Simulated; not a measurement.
# Foreign atoms in HfO₂: formation energies and levels

Foreign atoms in HfO₂ (P2₁/c): Cl on an O site (Cl_O); H on an O site (H_O); N on an O site (N_O). All were run with r²SCAN. Each line is the lowest formation energy of one defect, its slope the charge, its dots the transition levels. Chemical potentials are those of the pure elements.

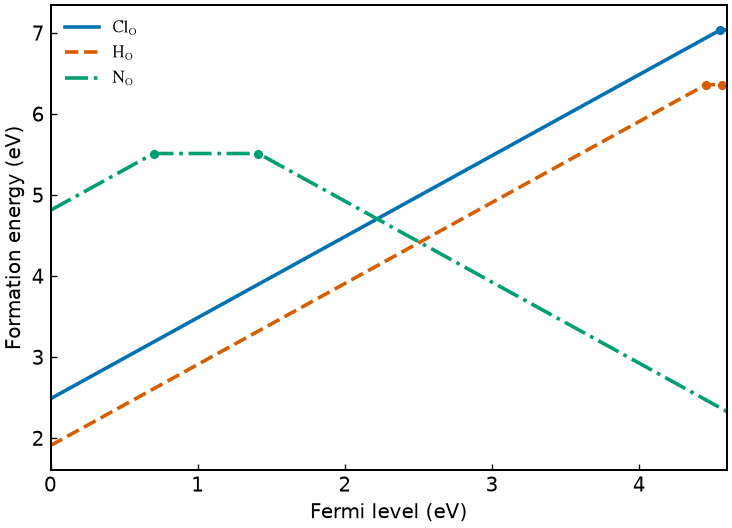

Cl_O is a donor with its level in the gap, 0.05 eV below the conduction edge. N_O can act either way, depending on the Fermi level.

| defect | charge states | transition levels above the valence edge (eV) |
| --- | --- | --- |
| Cl_O | +1 to 0 | +1/0 at 4.55 |
| H_O | +1 to −1 | +1/0 at 4.45 and 0/−1 at 4.56 |
| N_O | +1 to −1 | +1/0 at 0.70 and 0/−1 at 1.41 |

Charged states carry finite-size corrections of up to 0.21 eV. Levels within about 0.2 eV of a band edge can't be told from shallow ones in a cell of 96 atoms. The gap is 4.60 eV in r²SCAN, as a rule still less than the measured one. Compounds of the foreign elements can set lower chemical potentials, which raises each defect's energy by an amount of its own and leaves its levels alone; so compare slopes and levels rather than heights.

Values given without a source come from calculations.

Wall times in the study that this comes from, which may hold more runs than are used here, on shared hosts:

| run | level | formula | atoms | charge | k-mesh | cutoff | hardware | runs | wall time |
| --- | --- | --- | --- | --- | --- | --- | --- | --- | --- |
| cell relaxation | r2SCAN | HfO2 | 12 | 0 | 6×6×6 | 500 eV | 1 × NVIDIA GB200 (shared by up to 2 runs) with 32 threads of Arm Neoverse V2 | 1 | 8.4 s |
| SCF | r2SCAN | HfO2 | 12 to 96 | 0 | 1×1×1 to 6×6×6 | 500 eV | 1 × NVIDIA GB200 (shared by up to 2 runs) with 32 threads of Arm Neoverse V2 | 3 | 1.8 to 3 s each |
| relaxation of atoms | r2SCAN | HfO2; Hf32ClO63 | 24 to 96 | 0 to +1 | 1×1×1 to 1×2×2 | 500 eV | 1 × NVIDIA GB200 (shared by up to 2 runs) with 32 threads of Arm Neoverse V2 | 4 | 1.9 to 9.7 s each |
| relaxation of atoms | r2SCAN, spin-polarised | Hf32ClO63 | 96 | 0 | 1×1×1 | 500 eV | 1 × NVIDIA GB200 (shared by up to 2 runs) with 32 threads of Arm Neoverse V2 | 1 | 20 s |
| SCF and bands | r2SCAN | HfO2 | 12 | 0 | 6×6×6 | 500 eV | 1 × NVIDIA GB200 (shared by up to 2 runs) with 32 threads of Arm Neoverse V2 | 2 | 6 to 6.6 s each |
| SCF and fields at the nuclei, from a saved state | r2SCAN, spin-polarised | Hf32ClO63 | 96 | 0 | 2×2×2 | 500 eV | 1 × NVIDIA GB200 (shared by up to 2 runs) with 32 threads of Arm Neoverse V2 | 1 | 18 s |
| SCF, from a saved state | r2SCAN | Hf32ClO63 | 96 | +1 | 2×2×2 | 500 eV | 1 × NVIDIA GB200 (shared by up to 2 runs) with 32 threads of Arm Neoverse V2 | 1 | 6.4 s |
| SCF, from a saved state | r2SCAN, spin-polarised | Hf32ClO63 | 96 | 0 | 2×2×2 | 500 eV | 1 × NVIDIA GB200 (shared by up to 2 runs) with 32 threads of Arm Neoverse V2 | 1 | 10 s |
| place-levels (post-processing) | r2SCAN | Hf32ClO63 | 96 | 0 | – | – | 32 threads of Arm Neoverse V2 | 1 | 0.24 s |
| relaxation of atoms | r2SCAN | Hf32HO63 | 96 | -1 to +1 | 1×1×1 | 500 eV | 1 × NVIDIA H100 80GB HBM3 with 5 threads of AMD EPYC 7R13 (Zen 3) | 2 | 27 to 32 s each |
| relaxation of atoms | r2SCAN, spin-polarised | Hf32HO63 | 96 | -1 to +2 | 1×1×1 | 500 eV | 1 × NVIDIA H100 80GB HBM3 with 5 threads of AMD EPYC 7R13 (Zen 3) | 3 | 41 s to 1.7 min each |
| relaxation of atoms | r2SCAN | HfO2 | 24 | 0 | 1×2×2 | 500 eV | 5 threads of AMD EPYC 7R13 (Zen 3) | 1 | 12 s |
| SCF and bands | r2SCAN | HfO2 | 12 | 0 | 6×6×6 | 500 eV | 5 threads of AMD EPYC 7R13 (Zen 3) | 2 | 50 to 51 s each |
| SCF, from a saved state | r2SCAN | Hf32HO63 | 96 | -1 to +1 | 2×2×2 | 500 eV | 1 × NVIDIA H100 80GB HBM3 with 5 threads of AMD EPYC 7R13 (Zen 3) | 2 | 19 to 26 s each |
| SCF, from a saved state | r2SCAN, spin-polarised | Hf32HO63 | 96 | 0 | 2×2×2 | 500 eV | 1 × NVIDIA H100 80GB HBM3 with 5 threads of AMD EPYC 7R13 (Zen 3) | 4 | 14 to 21 s each |
| SCF and fields at the nuclei, from a saved state | r2SCAN, spin-polarised | Hf32HO63 | 96 | -1 to +2 | 2×2×2 | 500 eV | 1 × NVIDIA H100 80GB HBM3 with 5 threads of AMD EPYC 7R13 (Zen 3) | 3 | 45 to 51 s each |
| SCF | r2SCAN | HfO2 | 24 | 0 | 2×4×4 | 500 eV | 5 threads of AMD EPYC 7R13 (Zen 3) | 1 | 14 s |
| place-levels (post-processing) | r2SCAN | Hf32HO63 | 96 | 0 | – | – | 5 threads of AMD EPYC 7R13 (Zen 3) | 1 | 0.74 s |
| relaxation of atoms | r2SCAN | Hf32NO63 | 96 | -1 to +1 | 1×1×1 | 500 eV | 1 × NVIDIA H100 80GB HBM3 with 6 threads of AMD EPYC 7R13 (Zen 3) | 2 | 17 to 20 s each |
| relaxation of atoms | r2SCAN, spin-polarised | Hf32NO63 | 96 | 0 to +1 | 1×1×1 | 500 eV | 1 × NVIDIA H100 80GB HBM3 with 6 threads of AMD EPYC 7R13 (Zen 3) | 2 | 30 to 31 s each |
| relaxation of atoms | r2SCAN | HfO2 | 24 | 0 | 1×2×2 | 500 eV | 6 threads of AMD EPYC 7R13 (Zen 3) | 1 | 11 s |
| SCF and bands | r2SCAN | HfO2 | 12 | 0 | 6×6×6 | 500 eV | 6 threads of AMD EPYC 7R13 (Zen 3) | 2 | 43 to 47 s each |
| SCF, from a saved state | r2SCAN | Hf32NO63 | 96 | -1 to +1 | 2×2×2 | 500 eV | 1 × NVIDIA H100 80GB HBM3 with 6 threads of AMD EPYC 7R13 (Zen 3) | 2 | 16 to 18 s each |
| SCF, from a saved state | r2SCAN, spin-polarised | Hf32NO63 | 96 | 0 | 2×2×2 | 500 eV | 1 × NVIDIA H100 80GB HBM3 with 6 threads of AMD EPYC 7R13 (Zen 3) | 3 | 18 to 20 s each |
| SCF and fields at the nuclei, from a saved state | r2SCAN, spin-polarised | Hf32NO63 | 96 | 0 to +1 | 2×2×2 | 500 eV | 1 × NVIDIA H100 80GB HBM3 with 6 threads of AMD EPYC 7R13 (Zen 3) | 2 | 40 to 45 s each |
| SCF | r2SCAN | HfO2 | 24 | 0 | 2×4×4 | 500 eV | 6 threads of AMD EPYC 7R13 (Zen 3) | 1 | 13 s |
| place-levels (post-processing) | r2SCAN | Hf32NO63 | 96 | 0 | – | – | 6 threads of AMD EPYC 7R13 (Zen 3) | 1 | 0.56 s |

Each time is that of one step. Some steps read the files of earlier runs, which need not all be listed here.
